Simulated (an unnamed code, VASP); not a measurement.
**Cross-check of BaCo2As2 between VASP and the unnamed code**

Aim: how closely do two programs agree when they are given the same cell, functional and k mesh? The cell comes out of the VASP series on this material, whose earlier steps may have relaxed, scaled or displaced it; both programs get it as it stands.

Calculated with the unnamed code; plane waves, with VASP 6.6.1 beside it; relaxation of cell and atoms at PBEsol and relaxation of cell and atoms at LDA.

## Step 1: The starting structure

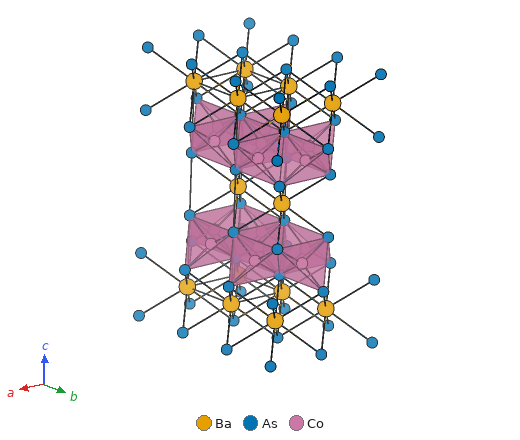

Start, viewed from a free direction; barium orange, arsenic blue, cobalt pink. 1×2×1 cells are drawn. This picture shows the conventional cell, with its axes. Some periodic images of atoms are drawn too.

## Step 2: VASP: relaxation of cell and atoms, PBEsol

The relaxed volume is the usual yardstick between codes: its relative difference is about their pressure difference at one cell divided by the bulk modulus.

Lines of VASP's logs that name or quote its potential files are left out.

File INCAR:

```
SYSTEM = BaCo2As2
PREC = Accurate
ENCUT = 450
EDIFF = 1E-06
NELM = 100
ISMEAR = 1
SIGMA = 0.15
LREAL = .FALSE.
ALGO = Normal
GGA = PS
NBANDS = 30
ISPIN = 2
MAGMOM = 0 0 0 2 2
LASPH = .TRUE.
LMAXMIX = 4
LORBIT = 11
LWAVE = .FALSE.
LCHARG = .FALSE.
KPAR = 8
IBRION = 2
NSW = 50
ISIF = 3
EDIFFG = -0.006
```

File POSCAR:

```
BaCo2As2
1.0
   -1.9471605976      1.9471605976      6.2672517017
    1.9471605976     -1.9471605976      6.2672517017
    1.9471605976      1.9471605976     -6.2672517017
Ba As Co
1 2 2
Direct
    0.0000000000      0.0000000000      0.0000000000
    0.3474857528      0.3474857528      0.0000000000
    0.6525142472      0.6525142472      0.0000000000
    0.2500000000      0.7500000000      0.5000000000
    0.7500000000      0.2500000000      0.5000000000
```

File KPOINTS:

```
Automatic mesh
0
Gamma
10 10 10
0 0 0
```

Potentials, in the order of the species: Ba_sv, As and Co (PBE family, release 64).

The run is started by

```bash
$ mpirun -np 8 vasp_std
```

Numbers of over 12 decimals in the logs are rounded to 6 here.

What it wrote:

```text
[banner, memory and clock lines left out]
running    8 mpi-ranks, on    1 nodes
 distrk:  each k-point on    1 cores,    8 groups
 distr:  one band on    1 cores,    1 groups

 POSCAR found type information on POSCAR BaAsCo
 POSCAR found :  3 types and       5 ions
|                                                                             |
|           W    W    AA    RRRRR   N    N  II  N    N   GGGG   !!!           |
|           W    W   A  A   R    R  NN   N  II  NN   N  G    G  !!!           |
|           W    W  A    A  R    R  N N  N  II  N N  N  G       !!!           |
|           W WW W  AAAAAA  RRRRR   N  N N  II  N  N N  G  GGG   !            |
|           WW  WW  A    A  R   R   N   NN  II  N   NN  G    G                |
|           W    W  A    A  R    R  N    N  II  N    N   GGGG   !!!           |
|                                                                             |
|     For optimal performance we recommend to set                             |
|       NCORE = 2 up to number-of-cores-per-socket                            |
|     NCORE specifies how many cores store one orbital (NPAR=cpu/NCORE).      |
|     This setting can greatly improve the performance of VASP for DFT.       |
|     The default, NCORE=1 might be grossly inefficient on modern             |
|     multi-core architectures or massively parallel machines. Do your        |
|     Unfortunately you need to use the default for GW and RPA                |
|     calculations (for HF NCORE is supported but not extensively tested      |
|     yet).                                                                   |
|                                                                             |

|                                                                             |
|               ----> ADVICE to this user running VASP <----                  |
|                                                                             |
|     You enforced a specific xc type in the INCAR file but a different       |
|     [... a line on the potential file left out ...]
|     I HOPE YOU KNOW WHAT YOU ARE DOING!                                     |
|                                                                             |

 LDA part: xc-table for (Slater+PW92), standard interpolation
 POSCAR, INCAR and KPOINTS ok, starting setup
 FFT: planning ... GRIDC
 FFT: planning ... GRID_SOFT
 FFT: planning ... GRID
 WAVECAR not read
 entering main loop
       N       E                     dE             d eps       ncg     rms          rms(c)
DAV:   1     0.259392112066E+03    0.25939E+03   -0.14822E+04 12240   0.114E+03
DAV:   2    -0.121049822146E+02   -0.27150E+03   -0.25622E+03 12622   0.278E+02
DAV:   3    -0.336801328188E+02   -0.21575E+02   -0.20894E+02 15104   0.911E+01
DAV:   4    -0.344026046009E+02   -0.72247E+00   -0.71717E+00 16990   0.155E+01
DAV:   5    -0.344223671345E+02   -0.19763E-01   -0.19749E-01 15932   0.237E+00    0.212E+01
DAV:   6    -0.506093054794E+02   -0.16187E+02   -0.95689E+01 15346   0.127E+02    0.408E+01
DAV:   7    -0.313136367872E+02    0.19296E+02   -0.35874E+01 15336   0.898E+01    0.673E+00
DAV:   8    -0.310743161704E+02    0.23932E+00   -0.52428E+00 19022   0.184E+01    0.339E+00
DAV:   9    -0.310604691507E+02    0.13847E-01   -0.51117E-01 17146   0.586E+00    0.115E+00
DAV:  10    -0.310626226810E+02   -0.21535E-02   -0.51721E-02 15622   0.123E+00    0.564E-01
DAV:  11    -0.310619572298E+02    0.66545E-03   -0.43435E-03 16082   0.494E-01    0.369E-01
DAV:  12    -0.310618605155E+02    0.96714E-04   -0.11288E-03 14672   0.212E-01    0.184E-01
DAV:  13    -0.310618717764E+02   -0.11261E-04   -0.31001E-04 17422   0.158E-01    0.659E-02
DAV:  14    -0.310618779550E+02   -0.61785E-05   -0.44544E-05 16376   0.455E-02    0.311E-02
DAV:  15    -0.310618780690E+02   -0.11407E-06   -0.56014E-06 15618   0.147E-02
   1 F= -.31061878E+02 E0= -.31061948E+02  d E =-.310619E+02  mag=     0.8059
[... from here on, the cycles between the ionic steps are left out ...]
   2 F= -.31061725E+02 E0= -.31061784E+02  d E =0.152850E-03  mag=     0.8069
   3 F= -.31061853E+02 E0= -.31061917E+02  d E =0.255668E-04  mag=     0.8053
   4 F= -.31061870E+02 E0= -.31061936E+02  d E =0.842173E-05  mag=     0.8047
   5 F= -.31061874E+02 E0= -.31061941E+02  d E =0.395700E-05  mag=     0.8045
   6 F= -.31061876E+02 E0= -.31061944E+02  d E =0.218848E-05  mag=     0.8045
   7 F= -.31061877E+02 E0= -.31061945E+02  d E =0.154562E-05  mag=     0.8044
   8 F= -.31061878E+02 E0= -.31061950E+02  d E =0.749105E-08  mag=     0.8044
   9 F= -.31061877E+02 E0= -.31061944E+02  d E =0.100174E-05  mag=     0.8044
  10 F= -.31061877E+02 E0= -.31061947E+02  d E =0.109294E-05  mag=     0.8044
  11 F= -.31061877E+02 E0= -.31061945E+02  d E =0.128844E-05  mag=     0.8044
 curvature:  -0.00 expect dE=-0.284E-07 dE for cont linesearch -0.230E-07
 ZBRENT: interpolating
 opt :   0.0154  next Energy=   -31.061877 (dE= 0.128E-05)
 bond charge predicted
       N       E                     dE             d eps       ncg     rms          rms(c)
DAV:   1    -0.310618767955E+02   -0.19691E-07   -0.74804E-09  6204   0.108E-03    0.191E-04
DAV:   2    -0.310618768012E+02   -0.57216E-08   -0.80797E-09  6210   0.107E-03
  12 F= -.31061877E+02 E0= -.31061946E+02  d E =0.126781E-05  mag=     0.8044
 curvature:  -0.00 expect dE=-0.516E-08 dE for cont linesearch -0.316E-08
 trial: gam= 0.00000 g(F)=  0.146E-05 g(S)=  0.772E-05 ort =-0.266E-04 (trialstep = 0.803E+00)
 search vector abs. value=  0.918E-05
 reached required accuracy - stopping structural energy minimisation
```

Hardware: 8 MPI ranks of Intel Xeon Platinum 8259CL at 2.50GHz (Skylake/Cascade Lake), shared host.

OUTCAR, selected parts (step 2):

```text
ion  position               nearest neighbor table
   1  0.000  0.000  0.000-   3 3.35   3 3.35   2 3.35   3 3.35   2 3.35   2 3.35   3 3.35   2 3.35
                             4 3.69   4 3.69   5 3.69   5 3.69   5 3.69   4 3.69   4 3.69   5 3.69
   2  0.347  0.347  0.000-   4 2.30   5 2.30   4 2.30   5 2.30   1 3.35   1 3.35   1 3.35   1 3.35

  LATTYP: Found a body centered tetragonal cell.
 ALAT       =     3.8943211952
 C/A-ratio  =     3.2186619375

 Subroutine GETGRP returns: Found 16 space group operations
 (whereof 16 operations were pure point group operations)

The static configuration has the point symmetry D_4h.

 Found    102 irreducible k-points:

   k-points           NKPTS =    102   k-points in BZ     NKDIM =    102   number of bands    NBANDS=     30

   dimension x,y,z NGX =    48 NGY =   48 NGZ =   48
   dimension x,y,z NGXF=    96 NGYF=   96 NGZF=   96

   ENCUT  =  450.0 eV  33.07 Ry    5.75 a.u.  11.84 11.84 11.84*2*pi/ulx,y,z

   NELECT =      38.0000    total number of electrons

 k-points in reciprocal lattice and weights: Automatic mesh
   0.00000000  0.00000000  0.00000000       0.001
   0.10000000 -0.00000000  0.00000000       0.008
   0.20000000 -0.00000000  0.00000000       0.008
   0.30000000  0.00000000  0.00000000       0.008
   0.40000000 -0.00000000  0.00000000       0.008
   0.50000000 -0.00000000  0.00000000       0.004
   0.10000000  0.10000000  0.00000000       0.008
   0.20000000  0.10000000  0.00000000       0.016
   0.30000000  0.10000000  0.00000000       0.016
[...]
-0.40000000 -0.40000000  0.40000000       0.002
   0.50000000  0.50000000  0.50000000       0.001

 average (electrostatic) potential at core
       1 -33.6903       2 -48.1983       3 -48.1983       4 -81.9937       5 -81.9937

 E-fermi :   6.2144

 spin component 1
 k-point     1 :       0.0000    0.0000    0.0000
  band No.  band energies     occupation
    ...
     15       4.7270      1.00000
     16       5.2062      1.00000
     17       5.4377      1.00000
     18       5.4377      1.00000
     19       5.6146      1.00000
     20       6.2945      0.11185
     21       8.5544     -0.00000
     22       8.5544     -0.00000
     23       8.7632     -0.00000
     24       9.4303      0.00000
    ...

 k-point     2 :       0.1000   -0.0000    0.0000
  band No.  band energies     occupation
    ...
     15       4.7336      1.00000
     16       5.1559      1.00000
     17       5.2714      1.00000
     18       5.3166      1.00000
     19       5.8115      1.00048
     20       6.3456     -0.00666
     21       8.1456     -0.00000
     22       8.3613     -0.00000
     23       8.5784     -0.00000
     24       9.7825      0.00000
    ...

 k-point     3 :       0.2000   -0.0000    0.0000
  band No.  band energies     occupation
    ...
     15       4.8294      1.00000
     16       5.0109      1.00000
     17       5.0336      1.00000
     18       5.1078      1.00000
     19       6.1440      0.85293
     20       6.2408      0.35362
     21       7.9516     -0.00000
     22       7.9809     -0.00000
     23       8.3850     -0.00000
     24       9.6544      0.00000
    ...

 k-point     4 :       0.3000    0.0000    0.0000
  band No.  band energies     occupation
    ...
     15       4.7651      1.00000
     16       4.7828      1.00000
     17       4.8397      1.00000
     18       5.0197      1.00000
     19       6.0490      1.03278
     20       6.5397     -0.00447
     21       7.5918     -0.00000
     22       7.6751     -0.00000
     23       8.6567     -0.00000
     24       9.6691      0.00000
    ...

 k-point     5 :       0.4000   -0.0000    0.0000
  band No.  band energies     occupation
    ...
     15       4.4657      1.00000
     16       4.5639      1.00000
     17       4.7625      1.00000
     18       4.9257      1.00000
     19       6.1925      0.62255
     20       6.7992     -0.00000
     21       7.2824     -0.00000
     22       7.5459     -0.00000
     23       8.4889     -0.00000
     24       9.4758      0.00000
    ...

 k-point     6 :       0.5000   -0.0000    0.0000
  band No.  band energies     occupation
    ...
     14       4.1696      1.00000
     15       4.4085      1.00000
     16       4.4532      1.00000
     17       4.7704      1.00000
     18       4.8207      1.00000
     19       6.4808     -0.01538
     20       6.8212     -0.00000
     21       6.9480     -0.00000
     22       7.6949     -0.00000
     23       8.3273     -0.00000
    ...

  Total       -0.0191815     -0.0191815     -0.0079956      0.0000000      0.0000000      0.0000000
  in kB       -0.3233247     -0.3233247     -0.1347750      0.0000000      0.0000000      0.0000000
  external PRESSURE =      -0.2604748 kB  Pullay stress =       0.0000000 kB

  energy-cutoff  :      450.00
  volume of cell :       95.05
      direct lattice vectors                 reciprocal lattice vectors
    -1.947177561  1.947177561  6.267324108     0.000000000  0.256781924  0.079778864
     1.947177561 -1.947177561  6.267324108     0.256781924  0.000000000  0.079778864
     1.947177561  1.947177561 -6.267324108     0.256781924  0.256781924  0.000000000

 POSITION                                       TOTAL-FORCE (eV/Angst)
 -----------------------------------------------------------------------------------
      0.00000      0.00000      0.00000         0.000000      0.000000      0.000000
      0.00000      0.00000      4.35561         0.000000      0.000000      0.003889
      0.00000      0.00000      8.17903        -0.000000     -0.000000     -0.003889
      1.94718     -0.00000      3.13366         0.000000      0.000000      0.000000
     -0.00000      1.94718      3.13366         0.000000      0.000000      0.000000
 -----------------------------------------------------------------------------------
    total drift:                                0.000000     -0.000000      0.000000

  FREE ENERGIE OF THE ION-ELECTRON SYSTEM (eV)
  ---------------------------------------------------
  free  energy   TOTEN  =       -31.0618768012 eV

  energy  without entropy=      -31.0620835573  energy(sigma->0) =      -31.06194572

 reached required accuracy - stopping structural energy minimisation

 total charge
# of ion       s       p       d       tot
------------------------------------------
    1        2.008   5.575   0.398   7.981
    2        1.213   1.580   0.084   2.878
    3        1.213   1.580   0.084   2.878
    4        0.428   0.500   7.471   8.399
    5        0.428   0.500   7.471   8.399
--------------------------------------------------
tot          5.290   9.735  15.508  30.534

 magnetization (x)
# of ion       s       p       d       tot
------------------------------------------
    1        0.002   0.000   0.014   0.016
    2        0.000  -0.001  -0.001  -0.002
    3        0.000  -0.001  -0.001  -0.002
    4        0.006  -0.001   0.380   0.385
    5        0.006  -0.001   0.380   0.385
--------------------------------------------------
tot          0.014  -0.004   0.771   0.781

[... 6 further parts left out ...]
```

CONTCAR:

```
BaCo2As2
   1.00000000000000
    -1.9471775613200892    1.9471775613200892    6.2673241083200208
     1.9471775613200892   -1.9471775613200892    6.2673241083200208
     1.9471775613200892    1.9471775613200892   -6.2673241083200208
  Ba              As              Co
     1     2     2
Direct
     0.0000000000000000    0.0000000000000000    0.0000000000000000
     0.3474859378410767    0.3474859378410767    0.0000000000000000
     0.6525140621589235    0.6525140621589235    0.0000000000000000
     0.2500000000000000    0.7500000000000000    0.5000000000000000
     0.7500000000000000    0.2500000000000000    0.5000000000000000
```

(Part 1 of 3 ends here.)

[Lines on the potential files, build, host, timing and source positions are cut from VASP's logs without a mark.]

[Logs are printed without paths, hosts, clocks, repeated set-up lines and the standing remarks that a program may print on its own settings, such as how far it seeks lower states.]

[Hosts, paths, dates, database ids (printed as entryN), source tags and the programs' standing remarks are cut or masked in the printed files.]
